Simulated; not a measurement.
# Zone-centre vibrations of PbSe

Clausthalite (PbSe) in the cubic space group Fm3̄m; a = 6.178 Å. Zone-centre modes computed with r²SCAN from displaced atoms in supercells that cover a 6 × 6 × 6 mesh of wavevectors (a plane-wave cutoff of 500 eV and 6 × 6 × 6 k-points for the unit cell), at the computed lattice constants. Each line is drawn with a width of 4 cm⁻¹, chosen for the plot; the lines are those of transverse modes, and the longitudinal ones of polar modes lie higher.

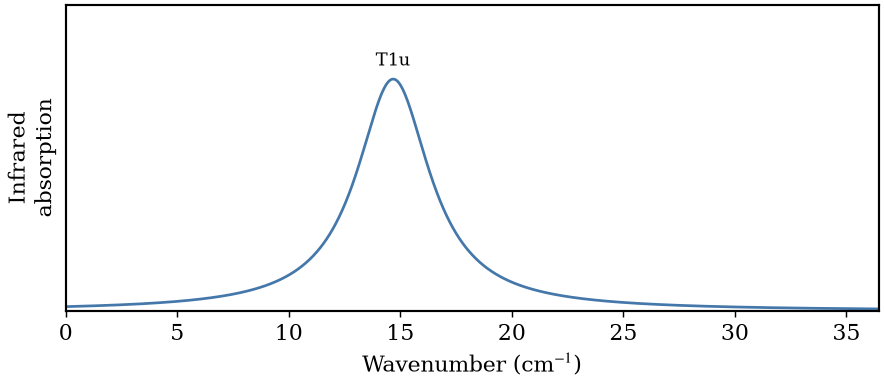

With two atoms in the primitive cell there are 3 optical modes. The two transverse ones lie at 14.7 cm⁻¹; the longitudinal one is lifted by its electric field.

The lowest polar modes of PbSe at the zone centre depend strongly on volume, functional and k-points, so their values here are no measure of the real ones.

Run time: 3.5 min on 1 × NVIDIA GB200 (shared by up to 2 runs) with 18 threads of Arm Neoverse V2, shared host (finite-displacement phonons and thermal conductivity, r2SCAN, PbSe, 2 atoms in the unit cell, k-mesh 6×6×6, cutoff 500 eV, q-mesh 6×6×6, third-order supercell 3×3×3, dense mesh 17×17×17).
